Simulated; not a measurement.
# Single-point calculation of TiSi

System: TiSi (2 atoms in the cell).
Method: DFT PBEsol, scalar-relativistic, plane waves, PAW, no spin polarisation.

The structure derives from a Materials Project entry. It belongs to a series of runs on one base structure; here: strain -0.0600 x Voigt [0, 0, 0, 1, 0, 0], atoms carried along. Figures and captions count atoms from 1; the log counts them from 0 in places.

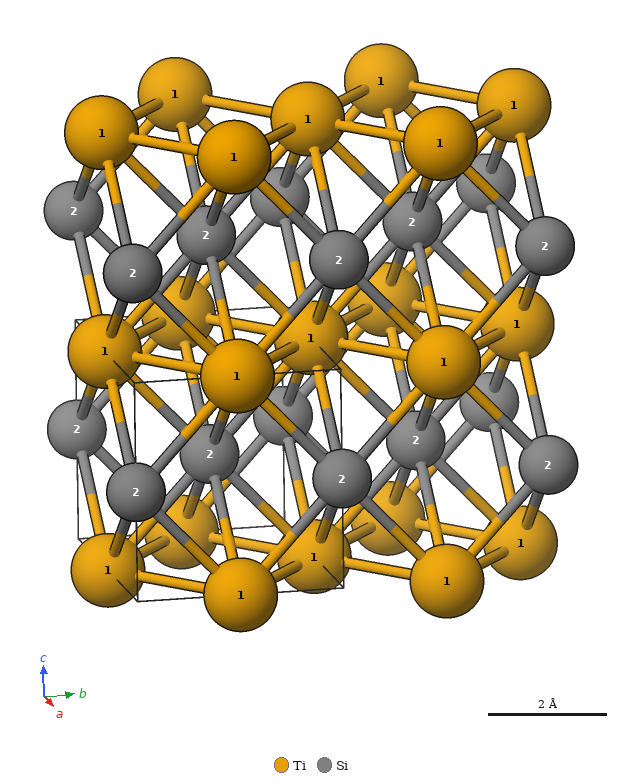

*The structure as given in the input (ball-and-stick view of the cell 2 times as large as that of the calculation, set on its symmetry axes, repeated 1 × 2 × 2, seen slightly off an axis; atoms are numbered from 1 in the order of the input). An atom can appear more than once, as a periodic image.*

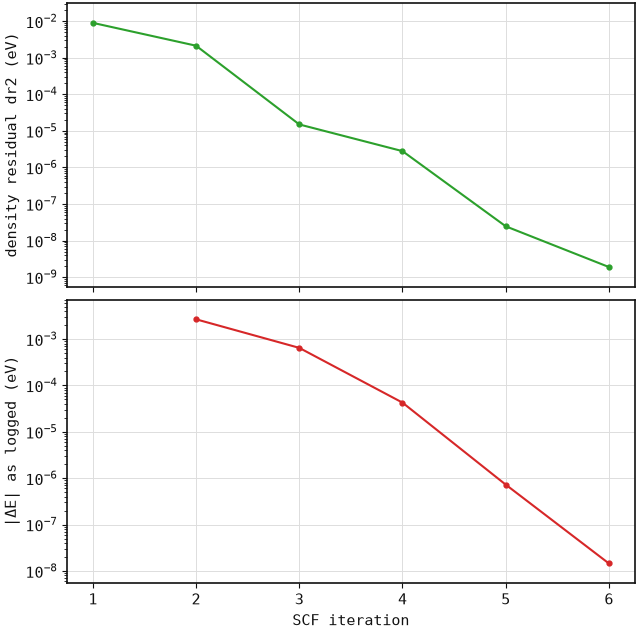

*Convergence of the self-consistent field: density residual dr2 and size of the energy change against the SCF iteration.*

The residual falls at every step.

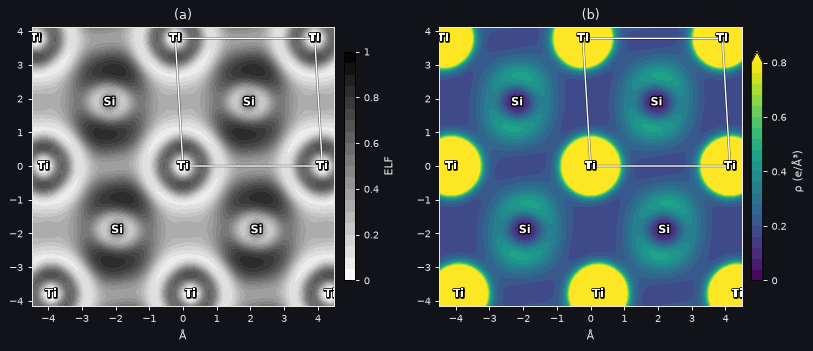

*(a) ELF; (b) valence electron density on the (010) plane of the conventional cell.*

Ti–Si (2.72 Å): ρ is about 0.26 e/Å³ halfway; the ELF is about 0.35 at the midpoint. Ti–Si (2.89 Å): the density is about 0.22 e/Å³ at the midpoint; the ELF is about 0.35 at the midpoint. Away from the nuclei the density in this plane falls to 0.16 e/Å³ at its lowest. The strong features right at Ti lie inside the PAW spheres (semicore, d or f shells) and say nothing about bonding. In a PAW calculation such maps are meaningful between the atoms, not at the nuclei.

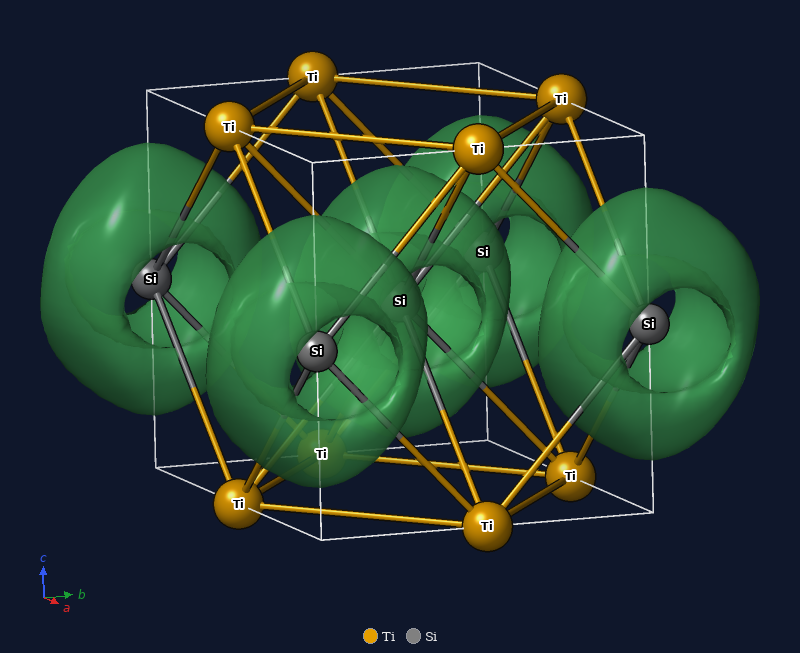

*Isosurface of the ELF at 0.65 (green), seen slightly off an axis. Only the valence region is drawn (cores and ρ < 0.01 e/Å³ removed). Sticks mark near contacts. The outline is the cell set on symmetry axes.*

Profiles from the grid: Ti–Si (2.62 Å): the ELF is about 0.35 at the midpoint. Ti–Ti (2.74 Å): the ELF is about 0.30 at the midpoint; no shared electron pair.

The input that produced these results follows, with the program's output.

Input file:
```yaml
crystal:
  lattice:
    - [1.8026697261, -2.0662876276, 0.0619886288]
    - [1.8026697261, 2.0662876276, -0.0619886288]
    - [0.0, -0.1137811345, 3.7927044821]
  atoms:
    - { symbol: Ti, position: [0.5, 0.5, 0.0] }
    - { symbol: Si, position: [0.0, 0.0, 0.5] }
basis:
  ecutwfc: 420
kpoints:
  mp_grid: { grid: [22, 22, 16] }
hamiltonian:
  xc: pbesol
scf:
  occupations: { method: gaussian, width: 0.15 }
output:
  forces: true
  stress: true
  eigenvalues: true
  write_density: true
  write_potential: true
  elf: true
  volumetric_format: npy
```

Run as:
```bash
dft run input.yaml --threads 1 --pin off --max-ram 2560MiB --backend cpu --events-out ev --progress --plain --runs-dir out
```

Log:
```
Engine: dft, x86_64-unknown-linux-gnu
Pseudopotentials: kind: paw
Pseudopotential: Ti, paw, valence charge 12, recommended cutoff 420 eV (normal), Ti.paw
Pseudopotential: Si, paw, valence charge 4, recommended cutoff 420 eV (normal), Si.paw
Functional definition: PBEsol
  exchange = pbesol_x
  correlation = pbesol_c
Crystal: 2 atoms, lattice volume = 28.229 Å³
Basis set: ecut = 420 eV, 551 PW (Γ), exchange–correlation on 40×40×54 points (8 copies of the dense FFT grid, shifted against one another)
Bands: 12, of which v1, the nominal top of the filled ones, is band 8 counted from 1 (7 counted from 0)
Symmetry: 4 space group operations
Space group: C2/m (ITA 12), of the structure as read, at distance tolerance 3.0e-5 Å
k-points: 2037 of 7744
Non-local potential: Ti, projectors of the file, l = 0: 3, l = 1: 2, l = 2: 3, l = 3: 1
Non-local potential: Si, projectors of the file, l = 0: 2, l = 1: 2, l = 2: 2
PAW form: soft (Blöchl's): semilocal exchange-correlation on the pseudo side does not see the compensation charge
PAW frozen core: Ti, regenerated for the run's functional, and the local potential with it (the file was generated under x = pbe(κ = 0.804, μ = 0.2195149727645171), c = pbe(β = 0.06672455060314922))
PAW frozen core: Si, regenerated for the run's functional, and the local potential with it (the file was generated under x = pbe(κ = 0.804, μ = 0.2195149727645171), c = pbe(β = 0.06672455060314922))
PAW one-centre angular grid: Ti, 590 points (default); XC on 64 Gauss nodes
PAW one-centre angular grid: Si, 110 points (default); XC on 64 Gauss nodes
Initial density: superposition of atomic densities (neutral atoms: chi_scale 0, normalization atom), corrected by the library's trained network
Initial wavefunctions: pseudopotential atomic-orbital guess
Functional: x = pbesol(κ = 0.804, μ = 0.12345679012345678), c = pbesol(β = 0.046)
SCF iter   1: F=—  HF=-3096.638099 eV  |F-HF|=—  |Δ(HF+E_count)|=         —  Δρ=6.86e-3  dr2=9.03e-3  ethr=1.77e-3  ⟨swp⟩=5.0  Hψ=130038  notcnv=0
preconditioner: auto → none  [metal: Δε(μ)=0.002 eV  Ē_g=6.397 eV  σ=0.150 eV  W_gap=0.01  n_scr=6 (ndim 8)  ℏωp=19.8 eV  f_vac=0.000  D(μ)=1.01/eV (n_scr^D=6)  sad-step TF]
SCF iter   2: F=—  HF=-3096.635427 eV  |F-HF|=—  |Δ(HF+E_count)|=   2.67e-3  Δρ=3.24e-3  dr2=2.14e-3  ethr=5.64e-5  ⟨swp⟩=1.3  Hψ=43895  notcnv=0
SCF iter   3: F=—  HF=-3096.634781 eV  |F-HF|=—  |Δ(HF+E_count)|=   6.46e-4  Δρ=3.22e-4  dr2=1.50e-5  ethr=1.34e-5  ⟨swp⟩=3.0  Hψ=41406  notcnv=0
SCF iter   4: F=—  HF=-3096.634739 eV  |F-HF|=—  |Δ(HF+E_count)|=   4.26e-5  Δρ=7.41e-5  dr2=2.79e-6  ethr=9.39e-8  ⟨swp⟩=3.0  Hψ=42283  notcnv=0
iter 5 did not close the SCF: its close was put off for the readings that it lacked (scf_convergence_deferred on its scf_iter line)
SCF iter   5: F=-3096.634738 eV  HF=-3096.634738 eV  |F-HF|=6.91e-9  |Δ(HF+E_count)|=   7.27e-7  Δρ=1.26e-5  dr2=2.45e-8  ethr=1.74e-8  ⟨swp⟩=2.0  Hψ=32465  notcnv=0
SCF iter   6: F=-3096.634738 eV  HF=-3096.634738 eV  |F-HF|=9.46e-10  |Δ(HF+E_count)|=   1.45e-8  Δρ=2.60e-6  dr2=1.88e-9  ethr=1.53e-10  ⟨swp⟩=4.8  Hψ=117576  notcnv=0
SCF 1 converged in 6 iterations: F = -3096.634738 eV  dr2 = 1.88e-9
  greatest PAW one-centre occupation: 0.999 electrons in one spin orbital (limit 2), on the Ti atom at site 0 (counted from 0), in its partial waves of l = 0
SCF converged after 6 iterations
Free energy (F): -3096.634738 eV
Harris-Foulkes:  -3096.634738 eV  (|F-HF|=9.46e-10)
Internal energy: -3096.623299 eV  (E = F + TS)
E sigma→0 (E₀):  -3096.629019 eV
Entropy (-TS):   -0.011439 eV (-5.719 meV/atom)
Fermi energy:    13.853010 eV
--- Per-component energies (eV) ---
  E_band       = -119.739935
  E_kinetic    = 318.288124
  E_local      = -943.314664  (includes V_loc(G=0)·N_el)
  E_nonlocal   = 35.347987
  E_hartree    = 407.977758
  E_xc         = -154.192301
  E_vxc        = -172.060666  (∫ρ·V_xc dr)
  E_paw        = -1521.995608  (= ΣΔE_a)
  E_vpaw       = -173.954750  (= ΣTr[D̂ρ^β])
  E_aug_tail   = 0.000124  (compensation charges beyond the density's cutoff)
  E_ewald      = -1238.905664
  E_core_change = 0.170945  (= ΣΔE_core)
  E_smearing   = -0.011439  (= −TS)
  E_closure    = 0.000000  (closes the sum)
  Σ components = -3096.634738   (vs F -3096.634738, Δ=0.00e0)
--- Forces (eV/Å), atoms counted from 1 ---
  atom   1  Ti     0.00000000     0.00000000     0.00000000
  atom   2  Si     0.00000000     0.00000000     0.00000000
  max |Σ_I F_I| component: 0.00e0 eV/Å
--- Stress (GPa, compression-positive) ---
        0.295739      -0.000000       0.000000
       -0.000000       1.500284       1.220193
        0.000000       1.220191       0.111377
  P = ⅓ Tr σ = 0.6358 GPa (6.358 kbar)
--- Band table (eV; the first three rows and the last of 2037) ---
  k-point 0: bands = ["-42.5243", "-19.0601", "-18.5914", "-18.4747", "1.8824", "11.2966", "12.0591", "12.6160", "15.6131", "16.2303", "16.9923", "19.3401"]
  k-point 1: bands = ["-42.5242", "-19.0620", "-18.5913", "-18.4747", "1.9208", "10.9156", "12.3763", "12.6260", "15.5590", "16.1980", "16.9945", "19.4485"]
  k-point 2: bands = ["-42.5240", "-19.0673", "-18.5911", "-18.4745", "2.0337", "10.2681", "12.6549", "12.8423", "15.4173", "16.1103", "17.0007", "19.7512"]
  k-point 2036: bands = ["-42.3564", "-19.1152", "-19.0413", "-18.9270", "8.8852", "9.8909", "10.2947", "10.9395", "15.9904", "16.2815", "16.8457", "18.0660"]
```

Summary:

```tsv
quantity	value
outcome	converged
space group (tolerance 0.01 Å)	C2/m (12)
electrons treated	16
free energy	−3096.6347 eV
Fermi energy	13.853 eV
gap on the k-point mesh	none (metallic)
pressure	0.64 GPa
largest force (length of the vector)	under 0.001 eV/Å
hardware	1 thread of AMD EPYC (Zen 3), 32 GiB of memory available, shared host
wall time	68 s
peak memory	0.94 GiB
```
